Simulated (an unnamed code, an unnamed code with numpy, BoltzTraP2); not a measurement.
**What limits the mobility in BP**

Aim: how strongly do carriers in BP couple to the lattice, and what mobility can be expected?

Method: DFT LDA, scalar-relativistic, plane waves, PAW, in the unnamed code.

The experiments to compare with:

For BP, zinc blende (synthetic BP; powder or crystal not specified, 300 K), “Boron phosphide under pressure: in situ study by Raman scattering and X-ray diffraction” (2015, arxiv:1505.05714) gives, by Raman scattering, 514.5 nm, backscattering: Raman mode (TO at Gamma (T2), ambient spectrum) 794 cm⁻¹ [very weak band; the pressure fit in the same paper quotes about 797 cm-1].

This is a report of a sequence of runs, with most program output left out.

**1. The starting structure**

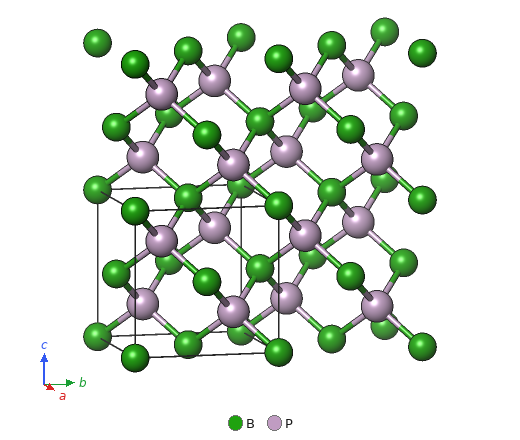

The cell as given, slightly off an axis (boron green, phosphorus pink). 1×2×2 cells are drawn. This picture shows the conventional cell, with its axes. Bonds to atoms that aren't drawn are left out. Some periodic images of atoms are drawn too.

As a file:

```cif
data_structure
_symmetry_space_group_name_H-M 'F-43m'
_symmetry_Int_Tables_number 216
_cell_length_a 4.5380
_cell_length_b 4.5380
_cell_length_c 4.5380
_cell_angle_alpha 90.000
_cell_angle_beta 90.000
_cell_angle_gamma 90.000
_cell_volume 93.45
loop_
_atom_site_label
_atom_site_type_symbol
_atom_site_symmetry_multiplicity
_atom_site_Wyckoff_symbol
_atom_site_fract_x
_atom_site_fract_y
_atom_site_fract_z
_atom_site_occupancy
B1 B 4 a 0.00000 0.00000 0.00000 1
P1 P 4 c 0.25000 0.25000 0.25000 1
```

**2. Run at the given cell**

The cell keeps its given size, so that the results do not carry the functional's error in volume. Symmetry or small forces leave the ions in place.

The input, input.yaml:

```yaml
crystal:
  lattice:
    - [0.0, 2.269, 2.269]
    - [2.269, 0.0, 2.269]
    - [2.269, 2.269, 0.0]
  atoms:
    - { symbol: B, position: [0.0, 0.0, 0.0] }
    - { symbol: P, position: [0.75, 0.75, 0.75] }
kpoints:
  mp_grid: { grid: [10, 10, 10] }
hamiltonian:
  xc: lda
scf:
  occupations: { method: gaussian, width: 0.02 }
output:
  forces: true
  stress: true
  eigenvalues: true
  populations: true
```

The run is started by

```sh
$ dft run input.yaml --threads 4 --pin off --max-ram 9216MiB --backend cpu --events-out ev --progress --plain --runs-dir out
```

It took 0.95 s on 4 threads of Arm Neoverse V2, shared host; peak memory 0.27 GiB; 1.9 s of CPU time.

Numbers from this step:

```
free energy                         : -876.6255 eV
pressure                            : -5.226 GPa
energy per atom                     : -438.3128 eV
volume per atom                     : 11.68 Å³
VBM k                               : 0, 0, 0
CBM k                               : 0, 0.4, 0.4
gap on the ground-state mesh        : 1.187 eV
direct gap on the ground-state mesh : 3.376 eV
```

At this level the gap is 1.19 eV on the k-mesh of the self-consistent run, which can miss the band edges.

**3. Effective masses**

The curvature is taken from levels at small steps around each extremum, in 13 directions and at two step lengths.

input.yaml, the sections that differ from step 2:

```yaml
scf:
  occupations: { method: gaussian, width: 0.01 }
  n_extra_bands: 8
output:
  eigenvalues: true
  eigenstates:
    kpoints:
      - [0.0, 0.41258618, 0.41258618]
      - [0.0, 0.415475161, 0.415475161]
      - [0.002888981, 0.41258618, 0.415475161]
      - [0.002888981, 0.415475161, 0.41258618]
      - [0.002042818, 0.414628998, 0.416671816]
      - [-0.002042818, 0.414628998, 0.41258618]
      - [0.002042818, 0.416671816, 0.414628998]
      - [-0.002042818, 0.41258618, 0.414628998]
      [... 98 more points cut here ...]
checkpoint:
  read: start.run
  write: ck
  compress: false
  write_wavefunctions: false
  write_every: 100000
# crystal, kpoints, hamiltonian: as in step 2
```

The job ended after 0.91 s (4 threads; peak memory 0.27 GiB).

Numbers from this step:

* gap: 1.183 eV
* least direct gap at the extrema: 3.376 eV

Principal masses from central differences at 0.008 and 0.03 1/Å; none where several bands meet, where no mass tensor could be fitted or where the gap at the point is too small for a parabola. Band extrema:

```tsv
band	point	k1	k2	k3	valleys in the zone	degeneracy	E - E_VBM (eV)	direct gap there (eV)	m1 (m_e)	m2 (m_e)	m3 (m_e)	DOS mass of one valley (m_e)	conductivity mass (m_e)	non-parabolicity (1/eV)
conduction	Γ-X 0.83	0	0.4126	0.4126	6	1	1.183	5.115	0.225	0.225	1.23	0.396	0.309	-
valence	Γ	0	0	0	1	3	0	3.376	-	-	-	-	-	-
```

The refined gap is 1.183 eV, 4 meV under the value on the ground-state mesh, which misses an extremum. The valence top is threefold here, which spin–orbit coupling would split.

**4. Deformation potentials**

Levels of different cells share no zero. Differences between bands need none; single edges are taken against the potential at the nuclei.

This step: DFT LDA, scalar-relativistic, plane waves, PAW (unnamed code with numpy post-processing).

This step gave:

* bulk modulus: 155.8 GPa
* conduction volume potential: 2.936 eV, from the electrostatic potential at the nuclei
* valence volume potential: 1.728 eV, from the electrostatic potential at the nuclei
* C11: 333.6 GPa
* C12: 66.9 GPa
* C44: 183.2 GPa
* shear deformation potential b: -3.246 eV (Bir-Pikus, valence band at Γ)
* shear deformation potential d: -4.641 eV (Bir-Pikus, valence band at Γ)
* Ξu of the Δ valleys: 12.84 eV, Herring-Vogt Xi_u of that conduction valley
* effective acoustic potentials: 8.57, 7.19 eV, electrons and holes, as the scattering model takes them: the volume part, with a shear part where a uniaxial potential or b and d were obtained; below cubic symmetry the r.m.s. over the strain directions that were run, each counted once
* volume deformation potential of the gap: 1.208 eV, dE_gap/dlnV
* pressure coefficient of the gap: -7.8 meV/GPa

Central differences at +-0.005; hydro per unit volume strain; trig: xy = yz = xz; mean over a degenerate set; potential at the nuclei: smooth potential under a Gaussian of 0.2 Å, mean over atoms; neither reference gives absolute potentials. Deformation, by row:

```tsv
strain	band	point	kx (Å⁻¹)	ky (Å⁻¹)	kz (Å⁻¹)	dE/d(strain), from the electrostatic potential at the nuclei (eV)	the same from the deepest semicore band (eV)	lowest branch less the mean (eV)	highest branch less the mean (eV)
hydro	conduction	Γ-X 0.83	1.143	0	0	2.936	-	-	-
hydro	valence	Γ	0	0	0	1.728	-	0	0
zz	conduction	Γ-X 0.83	1.143	0	0	-1.333	-	-	-
zz	conduction	Γ-X 0.83	0	0	1.143	11.5	-	-	-
zz	valence	Γ	0	0	0	1.736	-	-6.492	3.246
trig	conduction	Γ-X 0.83	1.143	0	0	0.057	-	-	-
trig	valence	Γ	0	0	0	0.001	-	-16.08	8.039
```

One per cent more volume, by uniform scaling, moves the gap of 1.18 eV by +12 meV.

**5. Zone-centre phonons and dielectric response**

Polar scattering is set by the two dielectric constants and the longitudinal optical modes, which linear response at the zone centre gives.

This step: DFT LDA, scalar-relativistic, plane waves, PAW (unnamed code).

input.yaml, the sections that differ from step 3:

```yaml
scf:
  occupations: { method: fixed }
output:
  eigenvalues: true
phonons:
  method: dfpt
  dielectric: true
  rigid_motions: translations
# crystal, kpoints, hamiltonian: as in step 3
# checkpoint: removed
```

It took 6.4 s on 4 threads; peak memory 0.43 GiB; 23 s of CPU time.

Numbers from this step:

- Γ frequencies: 0, 0, 0, 794.9, 794.9, 794.9 cm⁻¹ (negative: imaginary), no LO-TO term
- point group: -43m

ε∞:

```
9.20 0.00 0.00
0.00 9.20 0.00
0.00 0.00 9.20
```

ε₀ (ions relaxed, fixed cell):

```
9.32 0.00 0.00
0.00 9.32 0.00
0.00 0.00 9.32
```

Born charge (rows field, columns displacement) (e), principal values of the symmetric part by kind of site:

```tsv
atom	atoms with these values	low	middle	high	mean
B1	1	-0.5377	-0.5377	-0.5377	-0.5377
P2	1	0.5377	0.5377	0.5377	0.5377
```

In full for P2:

```
0.5377 0.0000 0.0000
0.0000 0.5377 0.0000
0.0000 0.0000 0.5377
```

Transverse modes. Infrared lines, with heights relative to the strongest:

```tsv
position (cm⁻¹)	label	IR intensity ((D/A)^2/amu), degenerate modes summed, relative
795	T2	100
```

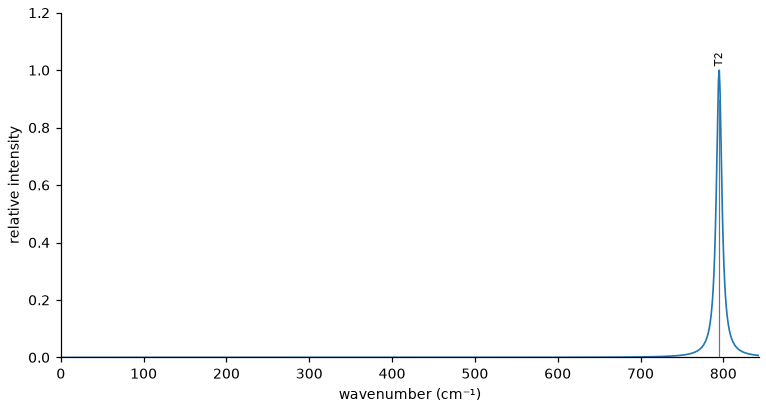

The infrared spectrum, broadened with Lorentzians of width 8 cm⁻¹; bars mark the lines.

No LO-TO term; unit eigenvectors of the mass-weighted matrix. The modes at Γ (shares of kinetic energy by element, %):

```tsv
mode	frequency (cm⁻¹)	symmetry	B %	P %
1	0.0	T2	26	74
2	0.0	T2	26	74
3	0.0	T2	26	74
4	794.9	T2	74	26
5	794.9	T2	74	26
6	794.9	T2	74	26
```

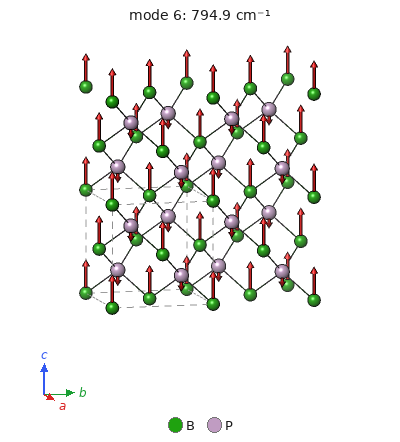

Displacement patterns of mode 6 at Γ; arrows are exaggerated. Bonds to atoms that aren't drawn are left out. 1×2×2 conventional cells are drawn. Some periodic images of atoms are drawn too.

The ions add only 0.12 to the dielectric constant, as the Born charges are small.

**6. Polaron and mobility models**

The masses and dielectric data now enter closed formulas: Feynman's polaron for polar coupling, and, with the potentials and the stiffness, relaxation times for acoustic, polar and impurity scattering.

This step: DFT LDA, scalar-relativistic, plane waves, PAW (unnamed code with numpy post-processing).

This step gave:

* electron hydrogenic level: 48.4 meV, effective-mass donor or acceptor, conductivity mass and static constant
* electron bohr radius: 16 Å
* hole hydrogenic level: 53.2 meV, effective-mass donor or acceptor, conductivity mass and static constant
* hole bohr radius: 14.5 Å
* Fröhlich estimate of the gap shift: -2.2 meV, zero-point, weak-coupling estimate
* Wannier exciton binding: 26, 25.4 meV, with eps_inf and with eps_static

Parabolic valleys; elastic rates added, polar scattering with in-scattering (Rode's ladder). Electrons at 300 K, model:

```tsv
n = N_ionised (cm^-3)	mobility (cm²/Vs)	|S| (uV/K)	conductivity (S/cm)	power factor (uW/cm K²)
1.00e15	3530	1083	0.565	0.663
1.00e16	2870	902	4.59	3.73
1.00e17	1660	736	26.7	14.4
1.00e18	663	572	106	34.8
1.00e19	299	371	480	65.9
1.00e20	231	154	3700	87.8
```

Parabolic valleys; elastic rates added, polar scattering with in-scattering (Rode's ladder). Holes at 300 K, model:

```tsv
n = N_ionised (cm^-3)	mobility (cm²/Vs)	|S| (uV/K)	conductivity (S/cm)	power factor (uW/cm K²)
1.00e15	3160	1054	0.506	0.562
1.00e16	2600	872	4.16	3.16
1.00e17	1540	705	24.6	12.2
1.00e18	611	543	97.9	28.8
1.00e19	253	349	405	49.2
1.00e20	152	144	2430	50.3
```

Isotropic Froehlich model, one effective LO mode; binding, v, w, mass and radius near 0 K, while the mobility takes v and w at 300 K. Polarons, by row:

```tsv
carrier	Froehlich alpha	alpha hw (meV)	Feynman binding energy (meV)	v	w	model mass v²/w² (band masses)	radius (Å)	Hellwarth mobility at 300 K (cm²/Vs)
electron	0.0103	1.03	1.03	2.95	2.95	1	250	27600
hole	0.0117	1.16	1.16	2.95	2.95	1	208	22200
```

300 K, model. Table of mobility by carriers; values in cm²/Vs:

```tsv
carriers (cm^-3)	electron, mobility	hole, mobility
1.0e15	3530	3160
1.0e16	2870	2600
1.0e17	1660	1540
1.0e18	663	611
1.0e19	299	253
1.0e20	231	152
```

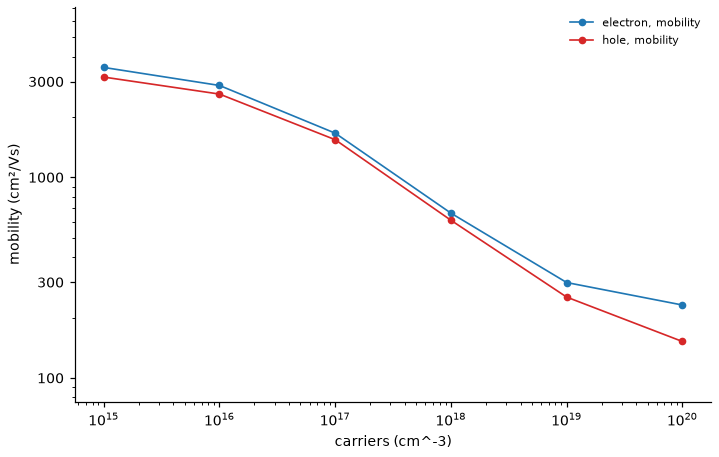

Mobility, plotted against carriers.

Models at n = N_ionised = 1e16 cm^-3; no intervalley or optical deformation scattering. The electron mobility by temperature; values in cm²/Vs:

```tsv
temperature (K)	Hellwarth polaron	acoustic	polar optical	impurity	total
100	2.2e7	21000	2.0e8	11000	5530
150	7.0e5	11400	4.6e6	17500	5070
200	1.3e5	7410	6.8e5	24700	4250
300	27600	4030	92500	40400	2870
400	13000	2620	31600	57700	2000
500	8410	1880	16000	76400	1480
700	5110	1130	7180	1.2e5	916
```

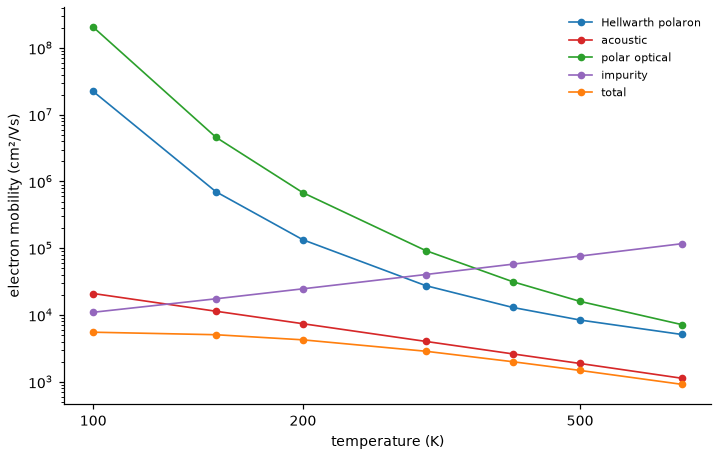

Electron mobility against temperature.

Models at n = N_ionised = 1e16 cm^-3; no intervalley or optical deformation scattering. Hole mobility against temperature; values in cm²/Vs:

```tsv
temperature (K)	Hellwarth polaron	acoustic	polar optical	impurity	total
100	1.8e7	18800	1.6e8	10800	5210
150	5.6e5	10200	3.7e6	17300	4710
200	1.1e5	6640	5.4e5	24400	3920
300	22200	3620	74000	40100	2600
400	10500	2350	25300	57500	1800
500	6770	1680	12800	76200	1320
700	4110	1010	5740	1.2e5	811
```

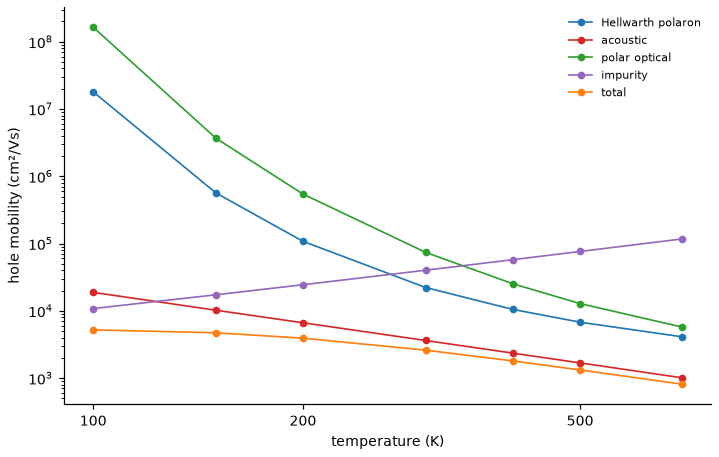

Hole mobility against temperature.

Formulas: α = (e²/4πε₀ħ)(1/ε∞ − 1/ε₀)√(m/2ħω) with the density-of-states mass of one valley; Feynman's variational v and w at temperature (Ōsaka), with Hellwarth's mobility on the conductivity mass; acoustic rate ∝ D² kT g(E)/C; Brooks–Herring impurities; elastic rates added at each energy, and the polar term solved with its in-scattering on Rode's ladder of energies E ± ħω; hydrogenic level 13.6 eV · m/ε₀² on the conductivity mass. The relaxation-time rows were computed again from the same inputs, since a first pass had left out the in-scattering and read low.

The models took:

| Property | Result |
| --- | --- |
| masses from | DFT LDA, scalar-relativistic, plane waves, PAW  |
| coupling from | DFT LDA, scalar-relativistic, plane waves, PAW  |
| ε∞ | 9.197  |
| ε static | 9.317  |
| LO energy | 99.19 meV, effective (Hellwarth-Biaggio B) |
| longitudinal modulus | 373.4 GPa |
| potential reference | electrostatic potential at the nuclei  |
| electron DOS mass | 0.396 m_e, one valley and band |
| electron conductivity mass | 0.309 m_e |
| electron valleys or bands | 6  |
| electron deformation potential | 8.57 eV (0.5 at least) |
| hole DOS mass | 0.505 m_e, one valley and band |
| hole conductivity mass | 0.34 m_e |
| hole valleys or bands | 3  |
| hole deformation potential | 7.19 eV (0.5 at least) |

**7. Outcome**

```json
{"electron polaron": "α = 0.0103, binding 1.03 meV, Hellwarth mobility (polar modes) 27600 cm²/Vs at 300 K", "hole polaron": "α = 0.0117, binding 1.16 meV, Hellwarth mobility (polar modes) 22200 cm²/Vs at 300 K", "electron mobility, model, 300 K, 1e17 cm⁻³": "1660 cm²/Vs", "hole mobility, model, 300 K, 1e17 cm⁻³": "1540 cm²/Vs", "electron hydrogenic level": "48.4 meV, effective-mass donor or acceptor, conductivity mass and static constant", "electron bohr radius": "16 Å", "hole hydrogenic level": "53.2 meV, effective-mass donor or acceptor, conductivity mass and static constant", "hole bohr radius": "14.5 Å", "Fröhlich estimate of the gap shift": "-2.2 meV, zero-point, weak-coupling estimate", "Wannier exciton binding": "26, 25.4 meV, with eps_inf and with eps_static"}
```

What this shows: The relaxation-time mobilities include in-scattering, computed again from the inputs after a first pass without it. Both carriers couple weakly to the polar modes (α under 1), and a band picture holds. Two models stand side by side: the polaron model dresses the carrier and counts polar modes alone, while the relaxation-time model keeps the bare mass and adds acoustic and impurity scattering, so their mobilities need not agree. Hellwarth's formula also reads low where kT is well under the phonon energy, by about 3kT/2ħω. For electrons at 300 K and 1e16 cm⁻³ the acoustic scattering limits the model's mobility. For holes at 300 K and 1e16 cm⁻³ the acoustic scattering limits the model's mobility. These are closed-form models on parabolic, isotropic bands, good for trends. They leave out intervalley, optical deformation and piezoelectric scattering, so where polar coupling is weak the mobilities can be several times too high, for holes up to ten times. Semilocal functionals usually give gaps that are too small, and light masses that are too light along with them. The cell is held at the given size, where this functional leaves a pressure of -5.2 GPa; gaps, masses and elastic constants belong to that cell. Without spin–orbit coupling the valence top is threefold; the coupling would split off one band and change the heavy-hole masses.

Computed beside measured:

| quantity | measured | LDA |
| --- | --- | --- |
| Raman mode, TO at Gamma (T2), ambient … (cm⁻¹) | 794 | 795 (+0.1 %) |

Measured values from arxiv:1505.05714 (2015).

Verdict: The Raman mode is off by +0.1 %: good agreement. The grades are ours: good and fair within 3 and 7 % for the Raman mode. Zero-point motion and thermal motion (measured at up to 300 K) are not in the computed Raman mode.

[Launcher and loader lines and one remark on files are left out of these logs.]

[Logs are printed without paths, hosts, clocks, repeated set-up lines and the standing remarks that a program may print on its own settings, such as how far it seeks lower states.]

[Hosts, paths, dates, database ids (printed as entryN), source tags and the programs' standing remarks are cut or masked in the printed files.]
